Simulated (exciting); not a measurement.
# ZnS (Wurtzite-2H): the S L₂,₃ edge from the Bethe–Salpeter equation

Wanted: the near-edge spectrum and the bound core excitons at the S L₂,₃ edge of ZnS (Wurtzite-2H).

Main program and level: exciting sodium; X-ray absorption, core-level Bethe-Salpeter equation, exchange and statically screened direct term, Tamm-Dancoff, all-electron LAPW+lo LDA.

The database entry behind the starting cell differs from later determinations by our own check (about 0.4 % short), so it need not match the best structure at ambient conditions.

### 1. The starting structure

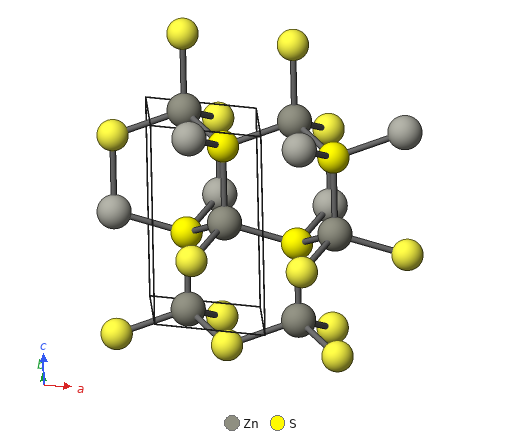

The starting structure, seen slightly off an axis (zinc grey, sulfur yellow). 2×1×1 cells are drawn. Some periodic images of atoms are drawn too.

Structure file:

```
Zn S
1.0
     3.81100    0.00000    0.00000
    -1.90550    3.30042    0.00000
     0.00000    0.00000    6.23400
Zn S
2 2
Cartesian
  1.9055 1.1001 3.1170
  0.0000 2.2003 0.0000
  1.9055 1.1001 5.5171
  0.0000 2.2003 2.4001
```

Differences between curves are given as r.m.s. difference over r.m.s. height.

### 2. Ground state

The species files are the program's own, with muffin-tin radii set in the input.

File input.xml:

```
<input>
  <title>ZnS</title>
  <structure speciespath="." autormt="false" epslat="1.0e-5">
    <crystal>
      <basevect>7.2017462596 0.0000000000 0.0000000000</basevect>
      <basevect>-3.6008731298 6.2368952124 0.0000000000</basevect>
      <basevect>0.0000000000 0.0000000000 11.7805526588</basevect>
    </crystal>
    <species speciesfile="Zn.xml" rmt="2.240">
      <atom coord="0.6666666667 0.3333333333 0.5000000000"/>
      <atom coord="0.3333333333 0.6666666667 0.0000000000"/>
    </species>
    <species speciesfile="S.xml" rmt="2.002">
      <atom coord="0.6666666667 0.3333333333 0.8850000000"/>
      <atom coord="0.3333333333 0.6666666667 0.3850000000"/>
    </species>
  </structure>
  <groundstate do="fromscratch" xctype="LDA_PW" ngridk="5 5 2" rgkmax="7" gmaxvr="14" nempty="8" swidth="0.001" maxscl="100" epsengy="1e-5"/>
</input>
```

Launch:

```bash
$ OMP_NUM_THREADS=1 mpirun -n 2 exciting
```

Log:

```text
EXCITING SODIUM started
********************************************************************************
* Ground-state run starting from atomic densities                              *
********************************************************************************
+ Starting initialization                                                      +
 Lattice vectors (cartesian) :
      7.2017462596      0.0000000000      0.0000000000
     -3.6008731298      6.2368952124      0.0000000000
      0.0000000000      0.0000000000     11.7805526588
 Reciprocal lattice vectors (cartesian) :
      0.8724530247      0.5037109887     -0.0000000000
      0.0000000000      1.0074219773      0.0000000000
      0.0000000000     -0.0000000000      0.5333523383
 Unit cell volume                           :     529.1416266395
 Brillouin zone volume                      :       0.4687784913
 Species :    1 (Zn)
     parameters loaded from                 :    Zn.xml
     name                                   :    zinc
     nuclear charge                         :     -30.00000000
     electronic charge                      :      30.00000000
     atomic mass                            :  119198.67800000
     muffin-tin radius                      :       2.24000000
     # of radial points in muffin-tin       :     350
     atomic positions (lattice) :
       1 :   0.00000000  0.00000000  0.00000000
       2 :   0.66666667  0.33333333  0.50000000
 Species :    2 (S)
     parameters loaded from                 :    S.xml
     name                                   :    sulphur
     nuclear charge                         :     -16.00000000
     electronic charge                      :      16.00000000
     atomic mass                            :   58452.74216000
     muffin-tin radius                      :       2.00200000
     # of radial points in muffin-tin       :     300
     atomic positions (lattice) :
       1 :   0.00000000  0.00000000  0.38500000
       2 :   0.66666667  0.33333333  0.88500000
 Total number of atoms per unit cell        :       4
 Spin treatment                             :    spin-unpolarised
 Number of Bravais lattice symmetries       :      24
 Number of crystal symmetries               :      12
 k-point grid                               :       5    5    2
 Total number of k-points                   :      10
 k-point set is reduced with crystal symmetries
 R^MT_min * |G+k|_max (rgkmax)              :       7.00000000
 Species with R^MT_min                      :       2 (S)
 Maximum |G+k| for APW functions            :       3.49650350
 Maximum |G| for potential and density      :      14.00000000
 G-vector grid sizes                        :      36    36    54
 Total number of G-vectors                  :   24527
 Maximum angular momentum used for
     APW functions                          :       8
     computing H and O matrix elements      :       8
     potential and density                  :       8
     inner part of muffin-tin               :       2
 Total nuclear charge                       :     -92.00000000
 Total electronic charge                    :      92.00000000
 Total core charge                          :      44.00000000
 Total valence charge                       :      48.00000000
 Number of empty states                     :       8
 Total number of valence states             :      33
 Maximum Hamiltonian size                   :     422
 Maximum number of plane-waves              :     390
 Total number of local-orbitals             :      32
 Exchange-correlation type                  :       3
     Perdew-Wang, Phys. Rev. B 45, 13244 (1992)
 Smearing scheme                            :    Gaussian
 Smearing width                             :       0.00100000
 Using multisecant Broyden potential mixing
+ Ending initialization                                                        +
********************************************************************************
* Groundstate module started                                                   *
********************************************************************************
 Output level for this task is set to normal
+ Self-consistent loop started                                                 +
 Density and potential initialised from atomic data
+ SCF iteration number :    1                                                  +
 Total energy                               :     -4375.45933036
 _______________________________________________________________
 Fermi energy                               :         0.14300417
 Kinetic energy                             :      4454.26618937
 Coulomb energy                             :     -8643.18018710
 Exchange energy                            :      -178.70955160
 Correlation energy                         :        -7.83578102
 DOS at Fermi energy (states/Ha/cell)       :         0.00000000
 Electron charges :
     core                                   :        44.00000000
     core leakage                           :         0.00098874
     valence                                :        48.00000000
     interstitial                           :         6.65415578
     charge in muffin-tin spheres :
                  atom     1    Zn          :        28.49926481
                  atom     2    Zn          :        28.49926481
                  atom     3     S          :        14.17365730
                  atom     4     S          :        14.17365730
     total charge in muffin-tins            :        85.34584422
     total charge                           :        92.00000000
 Estimated fundamental gap                  :         0.08665147
        valence-band maximum at    1      0.0000  0.0000  0.0000
     conduction-band minimum at    1      0.0000  0.0000  0.0000
[... further iterations ...]
| Convergence targets achieved. Performing final SCF iteration                 +
 Total energy                               :     -4383.02500892
 _______________________________________________________________
 Fermi energy                               :         0.14970126
 Kinetic energy                             :      4449.73056689
 Coulomb energy                             :     -8646.00826497
 Exchange energy                            :      -178.90906959
 Correlation energy                         :        -7.83824126
 DOS at Fermi energy (states/Ha/cell)       :         0.00000000
 Electron charges :
     core                                   :        44.00000000
     core leakage                           :         0.00097545
     valence                                :        48.00000000
     interstitial                           :         6.80030847
     charge in muffin-tin spheres :
                  atom     1    Zn          :        28.66562312
                  atom     2    Zn          :        28.66562312
                  atom     3     S          :        13.93422264
                  atom     4     S          :        13.93422264
     total charge in muffin-tins            :        85.19969153
     total charge                           :        92.00000000
 Estimated fundamental gap                  :         0.07286199
        valence-band maximum at    1      0.0000  0.0000  0.0000
     conduction-band minimum at    1      0.0000  0.0000  0.0000
+ Self-consistent loop stopped                                                 +
 STATE.OUT is written
********************************************************************************
* Groundstate module stopped                                                   *
********************************************************************************
 Total time spent (seconds)                 :       109.37
| EXCITING SODIUM stopped                                                      =
```

Elapsed: 1.9 min, on 2 MPI ranks of Arm Neoverse N1, shared host.

The mesh shows a gap of 1.98 eV. Core levels (Dirac, from the valence top):

```csv
atom,level,energy (eV)
Zn,2s1/2,-1151.4
Zn,2p1/2,-1014.7
Zn,2p3/2,-990.9
Zn,3s1/2,-124.2
S,1s1/2,-2389.9
S,2s1/2,-203.8
S,2p1/2,-150.3
S,2p3/2,-149.1
```

### 3. A richer basis for the empty states

Each species file gets more local orbitals, built from u and its energy derivative at 0.15 Ha and u at 0.9 Ha.

input.xml is that of step 2.

File SPECIES.xml, added lines:

```
<lo l="L">  <!-- L = 0, 1, 2 -->
  <wf matchingOrder="0" trialEnergy="0.1500" searchE="false"/>
  <wf matchingOrder="1" trialEnergy="0.1500" searchE="false"/>
  <wf matchingOrder="0" trialEnergy="0.9000" searchE="false"/>
</lo>
```

Launch:

```bash
$ OMP_NUM_THREADS=1 mpirun -n 2 exciting
```

Log:

```text
EXCITING SODIUM started
********************************************************************************
* Ground-state run starting from atomic densities                              *
********************************************************************************
+ Starting initialization                                                      +
[... lattice and species ...]
 Spin treatment                             :    spin-unpolarised
 Number of Bravais lattice symmetries       :      24
[...]
valence-band maximum at    1      0.0000  0.0000  0.0000
     conduction-band minimum at    1      0.0000  0.0000  0.0000
+ Self-consistent loop stopped                                                 +
 STATE.OUT is written
********************************************************************************
* Groundstate module stopped                                                   *
********************************************************************************
 Total time spent (seconds)                 :        45.87
| EXCITING SODIUM stopped                                                      =
[key lines of the parts left out:]
Total energy                               :     -4383.02657832
Fermi energy                               :         0.15010814
```

Run time: 46 s. Hardware: 2 MPI ranks.

Against the first ground state the total energy moves by -11 meV an atom and the gap by 0.00 eV.

(Part 1 of 3 ends here.)

[Banner, clock and machine lines of the logs are left out without a mark of their own.]

[Logs are printed without paths, hosts, clocks, repeated set-up lines and the standing remarks that a program may print on its own settings, such as how far it seeks lower states.]

[Hosts, paths, dates, database ids (printed as entryN), source tags and the programs' standing remarks are cut or masked in the printed files.]
